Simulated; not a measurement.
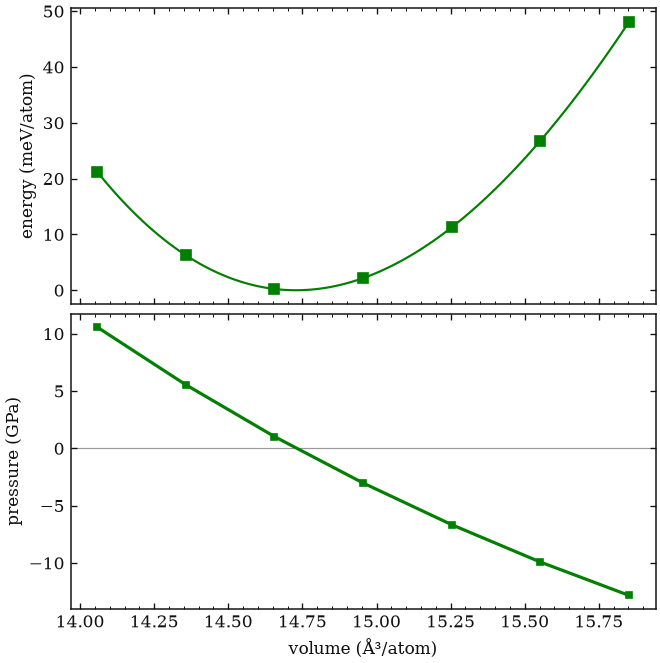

The picture above shows the energy and pressure against volume for TiRh, space group P4/mmm (No. 123).

Starting cell:
```
CELL_PARAMETERS angstrom
2.98800 0.00000 0.00000
0.00000 2.98800 0.00000
0.00000 0.00000 3.35000
ATOMIC_POSITIONS crystal
Rh 0.00000 0.00000 0.00000
Ti 0.50000 0.50000 0.50000
```

Computed with an electronic-structure code: all-electron LAPW DFT, no spin polarisation; energies at scaled volumes of the given cell, shape and fractions fixed, counted from the fit's minimum, third-order Birch-Murnaghan fit. Level: r2SCAN.

```tsv
setting	value
k mesh	9×9×8
occupations	Fermi–Dirac
smearing width	0.05 eV
potentials	all electron LAPW, scalar relativistic
program settings	basis error eV/atom 0.001
```

### How stiff is the solid, and where is its volume at rest?

A third-order Birch–Murnaghan fit gives V0 = 14.73 Å³/atom, B0 = 205 GPa and B′ = 4.4.

### What does the pressure do across the range?

It falls from 10.58 GPa at volume 14.06 Å³/atom to −12.83 GPa at 15.85 Å³/atom, and changes sign near 14.73 Å³/atom.

Keep in mind: shape and atomic fractions are frozen while scaling, which makes layered, chain and framework solids too stiff.

Run time: a run of the r2SCAN equation of state behind this (2 atoms in its input) needed 2.7 min on one thread of Intel Xeon at 2.7 GHz. The host was shared, so the time is rough. The program was a development build.
